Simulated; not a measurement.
## Single-point calculation, with input and output: Li4Nb4O11 (charge +2)

System: Li4Nb4O11 (defect cell, 19 atoms in the cell, total charge +2).
Method: DFT LDA, scalar-relativistic, plane waves, PAW, PAW set soft_1, no spin polarisation.

The structure derives from an entry of the Crystallography Open Database. Figures and captions count atoms from 1; the log counts them from 0 in places.

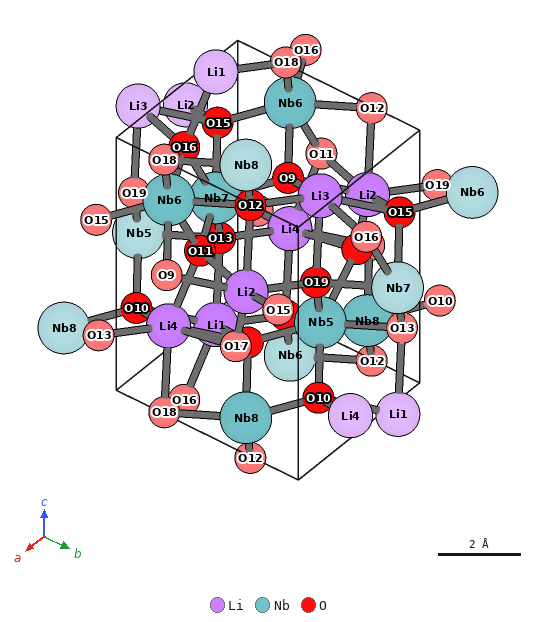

**Figure 1.** The structure (ball-and-stick view of the cell of the calculation, seen at an oblique angle; neighbours outside the cell are drawn fainter; atoms are numbered from 1 in the order of the input).

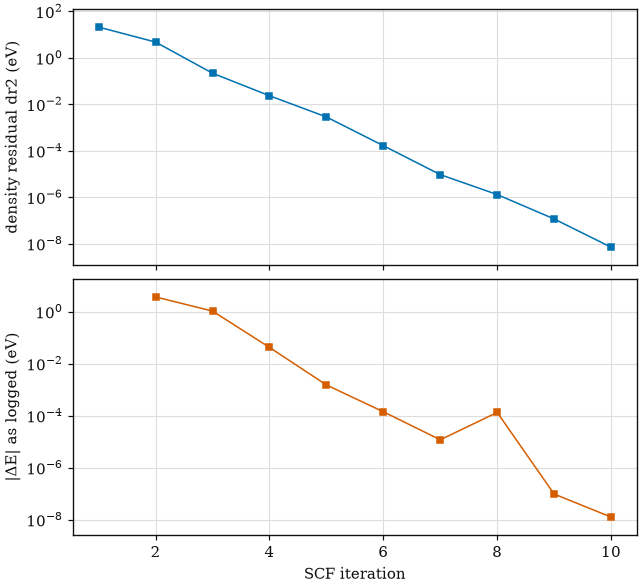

**Figure 2.** Convergence of the self-consistent field: density residual dr2 and size of the energy change against the SCF iteration. The residual falls at every step.

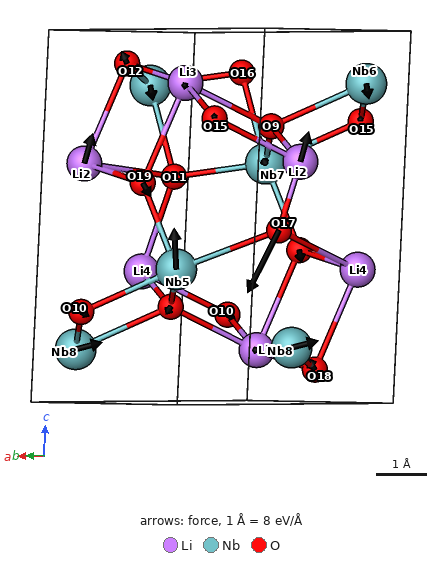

**Figure 3.** Forces on the atoms as black arrows (ball-and-stick view of the cell of the calculation, seen at an oblique angle; atoms are numbered from 1 in the order of the input); the smallest are left out. The largest act on O17 (11.60 eV/Å); Nb5 (6.86 eV/Å); Li2 (5.17 eV/Å); Nb8 (4.58 eV/Å). The geometry is not a stationary point of this energy.

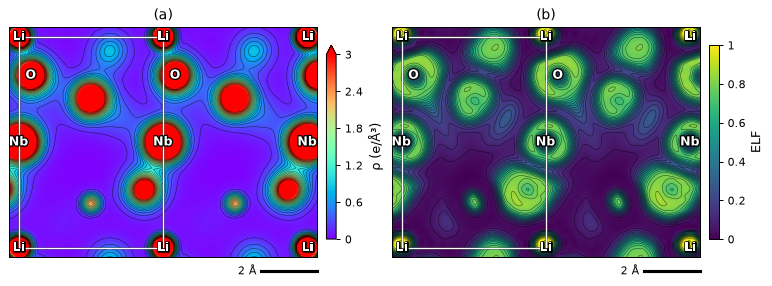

**Figure 4.** (a) valence electron density; (b) ELF on the (010) plane of the calculation cell. The section cuts through Li, Nb and O sites. Li–O (1.45 Å): ρ is about 1.1 e/Å³ halfway; the ELF is about 0.65 at the midpoint. Away from the nuclei the density in this plane falls to 0.01 e/Å³ at its lowest. The strong features right at Li and Nb lie inside the PAW spheres (semicore, d or f shells) and say nothing about bonding. The fields are those of the smooth PAW valence density.

The input and output of the run follow.

Input file
```yaml
crystal:
  lattice:
    - [5.1452322996, 0.0, 0.0]
    - [0.0, -2.9706012532, 4.620239036]
    - [0.0, -5.9412025064, -4.620239036]
  atoms:
    - { symbol: Li, position: [0.5, 0.2133117699, 0.1433441151] }
    - { symbol: Li, position: [0.0, 0.7133117699, 0.6433441151] }
    - { symbol: Li, position: [0.5, 0.7866882301, 0.8566558849] }
    - { symbol: Li, position: [0.0, 0.2866882301, 0.3566558849] }
    - { symbol: Nb, position: [0.5, 0.7881012484, 0.3559493758] }
    - { symbol: Nb, position: [0.0, 0.2881012484, 0.8559493758] }
    - { symbol: Nb, position: [0.5, 0.2118987516, 0.6440506242] }
    - { symbol: Nb, position: [0.0, 0.7118987516, 0.1440506242] }
    - { symbol: O, position: [0.3018964729, 0.4783352707, 0.7416321758] }
    - { symbol: O, position: [0.8018964729, 0.9783352707, 0.2416321758] }
    - { symbol: O, position: [0.8298515747, 0.3465872231, 0.6098841282] }
    - { symbol: O, position: [0.8682519525, 0.648483696, 0.9117806011] }
    - { symbol: O, position: [0.3682519525, 0.148483696, 0.4117806011] }
    - { symbol: O, position: [0.6981035271, 0.5216647293, 0.2583678242] }
    - { symbol: O, position: [0.1981035271, 0.0216647293, 0.7583678242] }
    - { symbol: O, position: [0.6701484253, 0.1534127769, 0.8901158718] }
    - { symbol: O, position: [0.0840216266, 0.7126843284, 0.4595183098] }
    - { symbol: O, position: [0.1317480475, 0.351516304, 0.0882193989] }
    - { symbol: O, position: [0.6317480475, 0.851516304, 0.5882193989] }
total_charge: 2
basis:
  ecutwfc: 420
kpoints:
  mp_grid: { grid: [4, 4, 4] }
hamiltonian:
  xc: lda
  pseudopotentials: { kind: paw, paw: { folder: soft_1 } }
scf:
  occupations: { method: gaussian, width: 0.05 }
output:
  forces: true
  stress: true
  eigenvalues: true
  write_density: true
  write_potential: true
  elf: true
  volumetric_format: npy
```

Run as:
```bash
dft run input.yaml --threads 4 --pin off --max-ram 8192MiB --backend cpu --events-out ev --progress --plain --runs-dir out
```

Output
```
Warning: [file] the record states the generating functional pbe (its physics header spells it `PBE`), which answers neither for hamiltonian.xc's functional nor for the lda family's — results may be inconsistent (PPs are generated against a specific XC)
Warning: [file] the record states the generating functional pbe (its physics header spells it `PBE`), which answers neither for hamiltonian.xc's functional nor for the lda family's — results may be inconsistent (PPs are generated against a specific XC)
Warning: [file] the record states the generating functional pbe (its physics header spells it `PBE`), which answers neither for hamiltonian.xc's functional nor for the lda family's — results may be inconsistent (PPs are generated against a specific XC)
Engine: dft, aarch64-unknown-linux-gnu
Pseudopotentials: kind: paw
Pseudopotential: Li, paw, valence charge 3, recommended cutoff 420 eV (normal), [file]
Pseudopotential: Nb, paw, valence charge 13, recommended cutoff 420 eV (normal), [file]
Pseudopotential: O, paw, valence charge 6, recommended cutoff 420 eV (normal), [file]
Functional definition: SPW92
  exchange = slater_x
  correlation = pw_c
Crystal: 19 atoms, lattice volume = 211.853 Å³
Basis set: ecut = 420 eV, 4147 PW (Γ)
Bands: 83, of which v1, the nominal top of the filled ones, is band 64 counted from 1 (63 counted from 0)
Symmetry: 1 space group operations
Space group: P1 (ITA 1), of the structure as read, at distance tolerance 6.0e-5 Å
k-points: 36 of 64 (time reversal used)
Non-local potential: Li, projectors of the file, l = 0: 3, l = 1: 2, l = 2: 1
Non-local potential: Nb, projectors of the file, l = 0: 3, l = 1: 2, l = 2: 2, l = 3: 1
Non-local potential: O, projectors of the file, l = 0: 2, l = 1: 2, l = 2: 1
PAW form: soft (Blöchl's): semilocal exchange-correlation on the pseudo side does not see the compensation charge
PAW frozen core: Nb, regenerated for the run's functional, and the local potential with it (the file was generated under x = pbe(κ = 0.804, μ = 0.2195149727645171), c = pbe(β = 0.06672455060314922))
PAW frozen core: O, regenerated for the run's functional, and the local potential with it (the file was generated under x = pbe(κ = 0.804, μ = 0.2195149727645171), c = pbe(β = 0.06672455060314922))
PAW one-centre angular grid: Li, 110 points (default); XC on 64 Gauss nodes
PAW one-centre angular grid: Nb, 590 points (default); XC on 64 Gauss nodes
PAW one-centre angular grid: O, 110 points (default); XC on 64 Gauss nodes
Initial density: superposition of atomic densities (chi_scale 0.1, normalization cell, long waves kept (reshape's long-wave potential 0.33 eV rms))
Initial wavefunctions: pseudopotential atomic-orbital guess
Functional: x = slater, c = lda
SCF iter   1: F=—  HF=-24721.825643 eV  |F-HF|=—  |Δ(HF+E_count)|=         —  Δρ=9.49e-2  dr2=2.09e1  ethr=3.10e-3  ⟨swp⟩=5.0  Hψ=10456  notcnv=0  defer=179
preconditioner: auto → Resta (q_TF=auto, 2.509 Å⁻¹)  ε∞=5.5  [insulator: Δε(μ)=2.147 eV  Ē_g=11.259 eV  σ=0.050 eV  W_gap=1.00  n_scr=50 (ndim 8)  ℏωp=23.9 eV  f_vac=0.000  D(μ)=0.00/eV (n_scr^D=0)  ε∞_Penn≈5.5]
SCF iter   2: F=—  HF=-24718.182061 eV  |F-HF|=—  |Δ(HF+E_count)|=    3.64e0  Δρ=4.28e-2  dr2=4.73e0  ethr=3.10e-3  ⟨swp⟩=2.1  Hψ=4924  notcnv=0  defer=516
SCF iter   3: F=—  HF=-24717.139255 eV  |F-HF|=—  |Δ(HF+E_count)|=    1.04e0  Δρ=9.75e-3  dr2=2.16e-1  ethr=3.10e-3  ⟨swp⟩=2.4  Hψ=3757  notcnv=0  defer=516
SCF iter   4: F=—  HF=-24717.097445 eV  |F-HF|=—  |Δ(HF+E_count)|=   4.18e-2  Δρ=2.76e-3  dr2=2.32e-2  ethr=1.69e-4  ⟨swp⟩=2.5  Hψ=4932  notcnv=0  defer=474
SCF iter   5: F=—  HF=-24717.095946 eV  |F-HF|=—  |Δ(HF+E_count)|=   1.50e-3  Δρ=9.22e-4  dr2=2.83e-3  ethr=1.81e-5  ⟨swp⟩=2.0  Hψ=2654  notcnv=0  defer=474
SCF iter   6: F=—  HF=-24717.096086 eV  |F-HF|=—  |Δ(HF+E_count)|=   1.40e-4  Δρ=2.29e-4  dr2=1.64e-4  ethr=2.21e-6  ⟨swp⟩=2.0  Hψ=3738  notcnv=0  defer=474
SCF iter   7: F=—  HF=-24717.096098 eV  |F-HF|=—  |Δ(HF+E_count)|=   1.17e-5  Δρ=5.59e-5  dr2=9.31e-6  ethr=1.28e-7  ⟨swp⟩=2.0  Hψ=3685  notcnv=0  defer=474
SCF iter   8: F=—  HF=-24717.096230 eV  |F-HF|=—  |Δ(HF+E_count)|=   1.32e-4  Δρ=2.24e-5  dr2=1.29e-6  ethr=7.27e-9  ⟨swp⟩=2.0  Hψ=4798  notcnv=0  defer=474
SCF iter   9: F=—  HF=-24717.096230 eV  |F-HF|=—  |Δ(HF+E_count)|=   9.59e-8  Δρ=6.99e-6  dr2=1.15e-7  ethr=1.01e-9  ⟨swp⟩=2.0  Hψ=4633  notcnv=0  defer=474
SCF iter  10: F=-24717.096230 eV  HF=-24717.096230 eV  |F-HF|=2.28e-9  |Δ(HF+E_count)|=   1.25e-8  Δρ=1.75e-6  dr2=6.98e-9  ethr=7.81e-11  ⟨swp⟩=14.9  Hψ=20537  notcnv=0
SCF 1 converged in 10 iterations: F = -24717.096230 eV  dr2 = 6.98e-9
  greatest PAW one-centre occupation: 1.001 electrons in one spin orbital (limit 2), on the Li atom at site 1 (counted from 0), in its partial waves of l = 0
SCF converged after 10 iterations
Free energy (F): -24717.096230 eV
Harris-Foulkes:  -24717.096230 eV  (|F-HF|=2.28e-9)
Internal energy: -24717.096230 eV  (E = F + TS)
E sigma→0 (E₀):  -24717.096230 eV
Fermi energy:    7.553592 eV
--- Per-component energies (eV) ---
  E_band       = -1130.186279
  E_kinetic    = 3363.504285
  E_local      = -8820.732495  (includes V_loc(G=0)·N_el)
  E_nonlocal   = 893.722467
  E_hartree    = 3134.928074
  E_xc         = -1448.389354
  E_vxc        = -1816.537991  (∫ρ·V_xc dr)
  E_paw        = -13636.111100  (= ΣΔE_a)
  E_vpaw       = -1020.008709  (= ΣTr[D̂ρ^β])
  E_aug_tail   = 0.009876  (compensation charges beyond the density's cutoff)
  E_ewald      = -8206.796895
  E_core_change = 2.768911  (= ΣΔE_core)
  E_smearing   = -0.000000  (= −TS)
  E_closure    = 0.000000  (closes the sum)
  E_deformation_potential = 34.175448  (in the stress; not in F)
  Σ components = -24717.096230   (vs F -24717.096230, Δ=0.00e0)
--- Forces (eV/Å), atoms counted from 1 ---
  atom   1  Li     0.35714555    -0.40481187     0.69864489
  atom   2  Li    -1.43854441    -3.98937174    -2.96317762
  atom   3  Li     0.29758473     0.96844078     0.55099196
  atom   4  Li    -0.01383035    -0.51491762    -0.27860365
  atom   5  Nb    -0.24318319    -6.26539654    -2.77605899
  atom   6  Nb     0.01917713     2.61910703     0.68746220
  atom   7  Nb    -0.11172275    -1.31680865     0.42785119
  atom   8  Nb    -3.84214276     0.23483583    -2.48277815
  atom   9  O      0.05334600    -0.31140239    -0.26643353
  atom  10  O     -1.04348780     1.15453220    -0.36390708
  atom  11  O     -0.17939449    -0.21587812    -0.50767294
  atom  12  O      0.52838135    -2.23291168    -0.34114254
  atom  13  O      0.15553895     2.25715781     0.35271512
  atom  14  O      0.33376264     0.57421262     1.51593995
  atom  15  O      0.09908581    -0.76559950    -0.52379578
  atom  16  O     -0.24486241    -0.01285961    -0.43595377
  atom  17  O      5.60646383     8.12980586     6.08083520
  atom  18  O      0.67223622    -2.40567643     0.15020465
  atom  19  O     -1.00553580     2.49754692     0.47489726
  max |Σ_I F_I| component: 1.84e-5 eV/Å
--- Stress (GPa, compression-positive) ---
        0.714263      -0.442470      -2.282022
       -0.442470       0.932587       0.588659
       -2.282022       0.588660       3.009142
  P = ⅓ Tr σ = 1.5520 GPa (15.520 kbar)
--- Band table (eV; the first three rows and the last of 36) ---
  k-point 0: bands = ["-48.4080", "-48.0038", "-46.9630", "-46.7727", "-34.9353", "-34.9112", "-34.2280", "-32.9274", "-24.8185", "-24.6821", "-24.5151", "-24.3896", "-24.2096", "-23.9692", "-23.5712", "-23.4093", "-23.2324", "-23.1585", "-22.9843", "-22.9489", "-10.3249", "-9.8621", "-9.7710", "-9.4805", "-9.3562", "-9.1654", "-8.6897", "-8.6610", "-8.3200", "-8.0950", "-7.5507", "1.8925", "2.1810", "2.3635", "2.4716", "2.5722", "2.7620", "2.8187", "3.1033", "3.1370", "3.4069", "3.4365", "3.5715", "3.6494", "3.8779", "4.1667", "4.4202", "4.5780", "4.6314", "4.8343", "4.9733", "5.0020", "5.2843", "5.4722", "5.6126", "5.6679", "5.8194", "6.0541", "6.1793", "6.2362", "6.3054", "6.6815", "6.9431", "7.2721", "7.8489", "8.9404", "9.4252", "9.6371", "10.3622", "10.5079", "10.6629", "11.3276", "11.4338", "11.6335", "11.8308", "11.9601", "12.1472", "12.1907", "12.7920", "13.7272", "14.1242", "14.8506", "14.9755"]
  k-point 1: bands = ["-48.4080", "-48.0038", "-46.9630", "-46.7727", "-34.9353", "-34.9112", "-34.2280", "-32.9275", "-24.8184", "-24.6822", "-24.5153", "-24.3897", "-24.2094", "-23.9693", "-23.5709", "-23.4090", "-23.2331", "-23.1584", "-22.9842", "-22.9490", "-10.2845", "-9.9130", "-9.7672", "-9.5029", "-9.3586", "-9.1628", "-8.6830", "-8.6498", "-8.3168", "-8.0919", "-7.5411", "1.9189", "2.2078", "2.3357", "2.4976", "2.5703", "2.7416", "2.8444", "3.0373", "3.1717", "3.2679", "3.3882", "3.5931", "3.6774", "3.9279", "4.1470", "4.3303", "4.5257", "4.6851", "4.8686", "5.1151", "5.1731", "5.3015", "5.4037", "5.5441", "5.6439", "5.8144", "5.9724", "6.1708", "6.2544", "6.3629", "6.6581", "6.9313", "7.2854", "7.8602", "8.9468", "9.3976", "9.6520", "10.3782", "10.4785", "10.7020", "11.3300", "11.4568", "11.6183", "11.8470", "11.9448", "12.0775", "12.2716", "12.8413", "13.6616", "14.1251", "14.8416", "14.9357"]
  k-point 2: bands = ["-48.4080", "-48.0038", "-46.9630", "-46.7727", "-34.9353", "-34.9112", "-34.2280", "-32.9275", "-24.8182", "-24.6822", "-24.5154", "-24.3897", "-24.2093", "-23.9694", "-23.5707", "-23.4086", "-23.2337", "-23.1584", "-22.9840", "-22.9490", "-10.2280", "-9.9808", "-9.7648", "-9.5191", "-9.3626", "-9.1616", "-8.6789", "-8.6370", "-8.3135", "-8.0887", "-7.5315", "1.9586", "2.1839", "2.3064", "2.5843", "2.6201", "2.7347", "2.9266", "2.9572", "3.0063", "3.0909", "3.5061", "3.6255", "3.7510", "3.7827", "4.1550", "4.3472", "4.4931", "4.8237", "4.9423", "5.0450", "5.1669", "5.4107", "5.4418", "5.5405", "5.6519", "5.7361", "5.9145", "6.1205", "6.2173", "6.4570", "6.6493", "6.9110", "7.3021", "7.8708", "8.9540", "9.3735", "9.6683", "10.3716", "10.4664", "10.7409", "11.3502", "11.4420", "11.6206", "11.8615", "11.9583", "12.0148", "12.3228", "12.8946", "13.5942", "14.1293", "14.8063", "14.9840"]
  k-point 35: bands = ["-48.4059", "-48.0060", "-46.9570", "-46.7788", "-34.9353", "-34.9112", "-34.2281", "-32.9275", "-24.8173", "-24.6934", "-24.5081", "-24.3617", "-24.2213", "-23.9906", "-23.5174", "-23.4904", "-23.2085", "-23.0758", "-23.0512", "-22.9607", "-10.0116", "-9.9150", "-9.6441", "-9.4747", "-9.4099", "-9.2241", "-8.8012", "-8.7812", "-8.2624", "-8.1859", "-7.5520", "1.9970", "2.1859", "2.2933", "2.3657", "2.5004", "2.7597", "2.8454", "2.9455", "3.1899", "3.2685", "3.4199", "3.6789", "3.8707", "3.9078", "3.9770", "4.1834", "4.5766", "4.8268", "4.8941", "4.9754", "5.2841", "5.3927", "5.4253", "5.4540", "5.5563", "5.8502", "5.9499", "6.1387", "6.2158", "6.4261", "6.4733", "6.9899", "7.1661", "7.8391", "9.0096", "9.4299", "9.8179", "10.2503", "10.5324", "10.6350", "11.0320", "11.4471", "11.4977", "11.8196", "11.9489", "12.1303", "12.3515", "12.9600", "13.5549", "14.4475", "15.0769", "15.2277"]
```

Summary

```tsv
quantity	value
outcome	converged
electrons treated	128
free energy	−24717.0962 eV
Fermi energy	7.554 eV
gap on the k-point mesh	0.38 eV
pressure	1.55 GPa
largest force (length of the vector)	11.598 eV/Å
hardware	4 threads of Arm Neoverse N1, 98 GiB of memory available, shared host
wall time	44 s (CPU time 2.9 min)
peak memory	0.88 GiB
```

Remarks

Warnings of the run: the PAW datasets were made with another functional.
